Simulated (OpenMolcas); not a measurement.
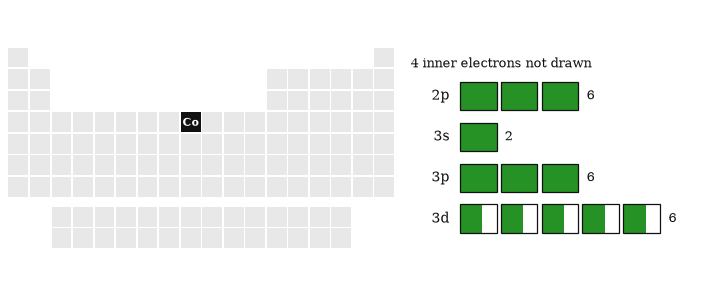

Figure 1. Left, the place of cobalt in the periodic table; right, the outer shells of the leading configuration of the lowest level: a box for each of the 2l + 1 orbitals, shaded by the share of the shell that is filled, with the electron count at the right.

## Run report: Co³⁺, multiconfigurational calculation (part 1 of 2)

Co³⁺, among 3 point charges of −1 e at 1.87 Å, trigonal planar (D3h), whose field is part of the energies. Computed at this level: state-averaged CASSCF, active space 6 electrons in the shell 3d, basis ANO-RCC-VDZP, DKH2 scalar Hamiltonian, spin-orbit coupling by RASSI with atomic mean-field integrals (OpenMolcas).

## Input
```
&GATEWAY
Coord
1

Co 0.0 0.0 0.0
Basis=ANO-RCC-VDZP
Group=NoSym
NoMove
AngMom=0.0 0.0 0.0
AMFI
XField
3 Angstrom 0
1.870000 0.000000 0.000000 -1.000000
-0.935000 1.619468 0.000000 -1.000000
-0.935000 -1.619468 0.000000 -1.000000
&SEWARD
&RASSCF
FileOrb=start.orb
Symmetry=1
Spin=5
nActEl=6 0 0
Inactive=9
Ras2=5
CIRoot=5 5 1
SDav=5
CIMx=300
Iter=120 100
PrWF=0.3
OrbListing=Nothing
MaxOrb=0
>>> COPY $Project.JobIph JOB001
&RASSCF
FileOrb=start.orb
Symmetry=1
Spin=3
nActEl=6 0 0
Inactive=9
Ras2=5
CIRoot=45 45 1
SDav=45
CIMx=300
Iter=120 100
PrWF=0.3
OrbListing=Nothing
MaxOrb=0
>>> COPY $Project.JobIph JOB002
&RASSCF
FileOrb=start.orb
Symmetry=1
Spin=1
nActEl=6 0 0
Inactive=9
Ras2=5
CIRoot=50 50 1
SDav=50
CIMx=300
Iter=120 100
PrWF=0.3
OrbListing=Nothing
MaxOrb=0
>>> COPY $Project.JobIph JOB003
&RASSI
NrOfJobIphs=3 5 45 50
1 2 3 4 5
1 2 3 4 5 6 7 8 9 10 11 12 13 14 15 16 17 18 19 20 21 22 23 24 25 26 27
28 29 30 31 32 33 34 35 36 37 38 39 40 41 42 43 44 45
1 2 3 4 5 6 7 8 9 10 11 12 13 14 15 16 17 18 19 20 21 22 23 24 25 26 27
28 29 30 31 32 33 34 35 36 37 38 39 40 41 42 43 44 45 46 47 48 49 50
IphNames
JOB001
JOB002
JOB003
EJob
SpinOrbit
DIPRint=1.0
SOCoupling=1000.0
Subsets=2
Property=9
'ANGMOM' 1 'ANGMOM' 2 'ANGMOM' 3 'MLTPL  1' 1 'MLTPL  1' 2 'MLTPL  1' 3
'AMFI' 1 'AMFI' 2 'AMFI' 3
SOProperty=3
'ANGMOM' 1 'ANGMOM' 2 'ANGMOM' 3
```

The file start.orb holds starting orbitals from an earlier step. A driver script formed the levels outside the program, from RASSI's spin-orbit matrix and the active-space energies, averaged over the components of each term or state.

Run as:
```bash
OMP_NUM_THREADS=1 MOLCAS_MEM=1689 MOLCAS_PROJECT=a pymolcas a.inp > a.log  # once for each step of the input, in one work folder
```

## The program's output (extracts)
```
--- SEWARD ---
Basis set label: CO.ANO-RCC...5S4P2D1F.

      Electronic valence basis set:
      ------------------
      Associated Effective Charge  27.000000 au
      Associated Actual Charge     27.000000 au
      Nuclear Model: Point charge

      Shell  nPrim  nBasis  Cartesian Spherical Contaminant
         s      21       5        X
         p      15       4        X
         d      10       2                 X
         f       6       1                 X
                  Relativistic Douglas-Kroll-Hess integrals:
                    - DKH order of Hamiltonian: 2
                    - DKH order of Properties : 0
                  Atomic mean-field integrals
--- RASSCF ---
Wave function specifications:
      -----------------------------

      Number of closed shell electrons          18
      Number of electrons in active shells       6
      Max number of holes in RAS1 space          0
      Max nr of electrons in RAS3 space          0
      Number of inactive orbitals                9
      Number of active orbitals                  5
      Number of secondary orbitals              20
      Spin quantum number                      2.0
      State symmetry                             1
Orbital specifications:
      -----------------------

      Symmetry species                           1
                                                 a
      Frozen orbitals                            0
      Inactive orbitals                          9
      Active orbitals                            5
      RAS1 orbitals                              0
      RAS2 orbitals                              5
      RAS3 orbitals                              0
      Secondary orbitals                        20
      Deleted orbitals                           0
      Number of basis functions                 34
      Number of CSFs                             5
      Number of root(s) required                 5
      Iter CI   SX   CI       RASSCF       Energy    max ROT     max BLB   max BLB  Level Ln srch  Step   QN
          iter iter root      energy       change     param      element    value   shift minimum  type update
 Nr of preliminary CI iterations:   1
      Total energies have been shifted. Add                -1000.00 au
        1   1    7    0  -392.05553304    0.00E+00  -1.72E-01*  14  27 1  4.95E-01*  0.00   0.00    SX    NO
        2   1    7    0  -392.33782756   -2.82E-01* -7.35E-02    9  22 1  3.55E-01*  0.00   0.00    SX    NO
        3   1    6    0  -392.36889066   -3.11E-02*  5.59E-02    7  20 1 -1.66E-01*  0.00   0.00    SX    NO
        4   1    7    0  -392.38315545   -1.43E-02* -3.78E-02    9  22 1  1.24E-01*  0.00   0.00    SX    NO
        5   1    6    0  -392.38843991   -5.28E-03* -1.48E-02    7  20 1 -8.49E-02*  0.00   0.58    LS   YES
        6   1    6    0  -392.39436970   -5.93E-03* -1.47E-03   12  25 1  4.50E-03*  0.00   1.07    QN   YES
        7   1    4    0  -392.39440316   -3.35E-05* -8.46E-05    9  22 1  5.44E-04*  0.00   1.00    QN   YES
        8   1    4    0  -392.39440328   -1.25E-07*  2.81E-05    9  22 1  6.94E-05   0.00   1.09    QN   YES
        9   1    3    0  -392.39440329   -2.66E-09   8.31E-06   12  16 1 -1.12E-05   0.00   0.85    QN   YES
      Convergence after  9 iterations
       10   1    3    0  -392.39440329   -1.22E-10   8.31E-06    9  22 1 -6.25E-07   0.00   0.85    QN   YES
      Natural orbitals and occupation numbers for root  1
      sym 1:   1.000000   1.000000   2.000000   1.000000   1.000000
      Natural orbitals and occupation numbers for root  2
      sym 1:   1.000000   2.000000   1.000000   1.000000   1.000000
      Natural orbitals and occupation numbers for root  3
      sym 1:   1.000000   1.000000   1.000000   2.000000   1.000000
::    RASSCF root number  1 Total energy:  -1392.40494914
::    RASSCF root number  2 Total energy:  -1392.40158926
::    RASSCF root number  3 Total energy:  -1392.40158926
::    RASSCF root number  4 Total energy:  -1392.38194439
::    RASSCF root number  5 Total energy:  -1392.38194439
--- RASSCF ---
Wave function specifications:
      -----------------------------

      Number of closed shell electrons          18
      Number of electrons in active shells       6
      Max number of holes in RAS1 space          0
      Max nr of electrons in RAS3 space          0
      Number of inactive orbitals                9
      Number of active orbitals                  5
      Number of secondary orbitals              20
      Spin quantum number                      1.0
      State symmetry                             1
Orbital specifications:
      -----------------------

      Symmetry species                           1
                                                 a
      Frozen orbitals                            0
      Inactive orbitals                          9
      Active orbitals                            5
      RAS1 orbitals                              0
      RAS2 orbitals                              5
      RAS3 orbitals                              0
      Secondary orbitals                        20
      Deleted orbitals                           0
      Number of basis functions                 34
      Number of CSFs                            45
      Number of root(s) required                45
      Iter CI   SX   CI       RASSCF       Energy    max ROT     max BLB   max BLB  Level Ln srch  Step   QN
          iter iter root      energy       change     param      element    value   shift minimum  type update
 Nr of preliminary CI iterations:   1
      Total energies have been shifted. Add                -1000.00 au
        1   1    6    0  -392.21529590    0.00E+00   1.03E-02   14  27 1 -2.17E-02*  0.00   0.00    SX    NO
        2   1    6    0  -392.21583433   -5.38E-04* -5.11E-03    9  20 1 -2.11E-02*  0.00   0.00    SX    NO
        3   1    6    0  -392.21596336   -1.29E-04* -4.02E-03    9  20 1  1.25E-02*  0.00   0.00    SX    NO
        4   1    6    0  -392.21602676   -6.34E-05* -2.88E-03    9  20 1 -9.47E-03*  0.00   0.00    SX    NO
        5   1    6    0  -392.21606064   -3.39E-05* -1.20E-03    9  20 1  6.82E-03*  0.00   0.58    LS   YES
        6   1    4    0  -392.21609803   -3.74E-05*  9.68E-06   14  27 1 -3.16E-05   0.00   1.01    QN   YES
        7   1    3    0  -392.21609803   -1.61E-09   4.33E-07    7  22 1 -3.14E-06   0.00   1.03    QN   YES
      Convergence after  7 iterations
        8   1    3    0  -392.21609803   -8.19E-12   4.33E-07    7  22 1 -4.88E-07   0.00   1.03    QN   YES
      Natural orbitals and occupation numbers for root  1
      sym 1:   1.000197   1.500000   1.000000   1.500000   0.999803
      Natural orbitals and occupation numbers for root  2
      sym 1:   0.999803   1.500000   1.000000   1.500000   1.000197
      Natural orbitals and occupation numbers for root  3
      sym 1:   1.079770   0.999871   1.840459   1.000129   1.079770
::    RASSCF root number  1 Total energy:  -1392.28434085
::    RASSCF root number  2 Total energy:  -1392.28434085
::    RASSCF root number  3 Total energy:  -1392.28216900
::    RASSCF root number  4 Total energy:  -1392.28216900
::    RASSCF root number  5 Total energy:  -1392.28135418
::    RASSCF root number  6 Total energy:  -1392.28135170
::    RASSCF root number  7 Total energy:  -1392.27977869
::    RASSCF root number  8 Total energy:  -1392.27977868
::    RASSCF root number  9 Total energy:  -1392.27842797
::    RASSCF root number 10 Total energy:  -1392.27842797
::    RASSCF root number 11 Total energy:  -1392.27821166
::    RASSCF root number 12 Total energy:  -1392.26927470
::    RASSCF root number 13 Total energy:  -1392.26927470
::    RASSCF root number 14 Total energy:  -1392.26788262
::    RASSCF root number 15 Total energy:  -1392.26460245
::    RASSCF root number 16 Total energy:  -1392.26460245
::    RASSCF root number 17 Total energy:  -1392.26069375
::    RASSCF root number 18 Total energy:  -1392.26069375
::    RASSCF root number 19 Total energy:  -1392.26032269
::    RASSCF root number 20 Total energy:  -1392.26030141
::    RASSCF root number 21 Total energy:  -1392.25858217
::    RASSCF root number 22 Total energy:  -1392.25048951
::    RASSCF root number 23 Total energy:  -1392.24767730
::    RASSCF root number 24 Total energy:  -1392.24767730
::    RASSCF root number 25 Total energy:  -1392.24575482
::    RASSCF root number 26 Total energy:  -1392.24575482
::    RASSCF root number 27 Total energy:  -1392.24459196
::    RASSCF root number 28 Total energy:  -1392.24458078
::    RASSCF root number 29 Total energy:  -1392.24195241
::    RASSCF root number 30 Total energy:  -1392.24195241
--- RASSCF ---
Wave function specifications:
      -----------------------------

      Number of closed shell electrons          18
      Number of electrons in active shells       6
      Max number of holes in RAS1 space          0
      Max nr of electrons in RAS3 space          0
      Number of inactive orbitals                9
      Number of active orbitals                  5
      Number of secondary orbitals              20
      Spin quantum number                      0.0
      State symmetry                             1
Orbital specifications:
      -----------------------

      Symmetry species                           1
                                                 a
      Frozen orbitals                            0
      Inactive orbitals                          9
      Active orbitals                            5
      RAS1 orbitals                              0
      RAS2 orbitals                              5
      RAS3 orbitals                              0
      Secondary orbitals                        20
      Deleted orbitals                           0
      Number of basis functions                 34
      Number of CSFs                            50
      Number of root(s) required                50
      Iter CI   SX   CI       RASSCF       Energy    max ROT     max BLB   max BLB  Level Ln srch  Step   QN
          iter iter root      energy       change     param      element    value   shift minimum  type update
 Nr of preliminary CI iterations:   1
      Total energies have been shifted. Add                -1000.00 au
        1   1    6    0  -392.12734595    0.00E+00  -4.96E-03   13  26 1 -1.02E-02*  0.00   0.00    SX    NO
        2   1    6    0  -392.12747987   -1.34E-04*  2.61E-03    8  21 1 -1.06E-02*  0.00   0.00    SX    NO
        3   1    6    0  -392.12751178   -3.19E-05*  2.04E-03    8  21 1  6.28E-03*  0.00   0.00    SX    NO
        4   1    5    0  -392.12752773   -1.60E-05*  1.47E-03    9  20 1 -4.77E-03*  0.00   0.00    SX    NO
        5   1    5    0  -392.12753624   -8.51E-06* -6.16E-04    9  20 1  3.45E-03*  0.00   0.58    LS   YES
        6   1    3    0  -392.12754579   -9.55E-06* -3.29E-06   13  26 1 -9.51E-06   0.00   1.00    QN   YES
        7   1    2    0  -392.12754579   -2.14E-10   2.56E-07    7  22 1 -1.99E-06   0.00   1.10    QN   YES
      Convergence after  7 iterations
        8   1    2    0  -392.12754579   -5.46E-12   2.56E-07    8  21 1 -9.20E-08   0.00   1.10    QN   YES
      Natural orbitals and occupation numbers for root  1
      sym 1:   1.000000   1.000000   2.000000   1.000000   1.000000
      Natural orbitals and occupation numbers for root  2
      sym 1:   1.000000   1.000000   2.000000   1.000000   1.000000
      Natural orbitals and occupation numbers for root  3
      sym 1:   1.000001   1.500000   1.000314   1.500000   0.999686
::    RASSCF root number  1 Total energy:  -1392.23062186
::    RASSCF root number  2 Total energy:  -1392.23062185
::    RASSCF root number  3 Total energy:  -1392.22721455
::    RASSCF root number  4 Total energy:  -1392.22721455
::    RASSCF root number  5 Total energy:  -1392.22377706
::    RASSCF root number  6 Total energy:  -1392.22377706
::    RASSCF root number  7 Total energy:  -1392.22045139
::    RASSCF root number  8 Total energy:  -1392.22043633
::    RASSCF root number  9 Total energy:  -1392.21955896
::    RASSCF root number 10 Total energy:  -1392.21886910
::    RASSCF root number 11 Total energy:  -1392.21886910
::    RASSCF root number 12 Total energy:  -1392.21850610
::    RASSCF root number 13 Total energy:  -1392.21850610
::    RASSCF root number 14 Total energy:  -1392.21121574
::    RASSCF root number 15 Total energy:  -1392.21120271
::    RASSCF root number 16 Total energy:  -1392.21120271
::    RASSCF root number 17 Total energy:  -1392.21007395
::    RASSCF root number 18 Total energy:  -1392.21007395
::    RASSCF root number 19 Total energy:  -1392.20774004
::    RASSCF root number 20 Total energy:  -1392.20772270
::    RASSCF root number 21 Total energy:  -1392.20609612
::    RASSCF root number 22 Total energy:  -1392.20609612
::    RASSCF root number 23 Total energy:  -1392.18532936
::    RASSCF root number 24 Total energy:  -1392.17507315
::    RASSCF root number 25 Total energy:  -1392.17507315
::    RASSCF root number 26 Total energy:  -1392.16337702
::    RASSCF root number 27 Total energy:  -1392.16337702
::    RASSCF root number 28 Total energy:  -1392.15209371
::    RASSCF root number 29 Total energy:  -1392.14490802
::    RASSCF root number 30 Total energy:  -1392.14489941
```

(Continued in part 2.) Outcome of the run: converged.

Timing: the OpenMolcas run behind this took 25 s of wall time on one thread of Arm Neoverse V1. The host was shared with other jobs, which can slow a run.
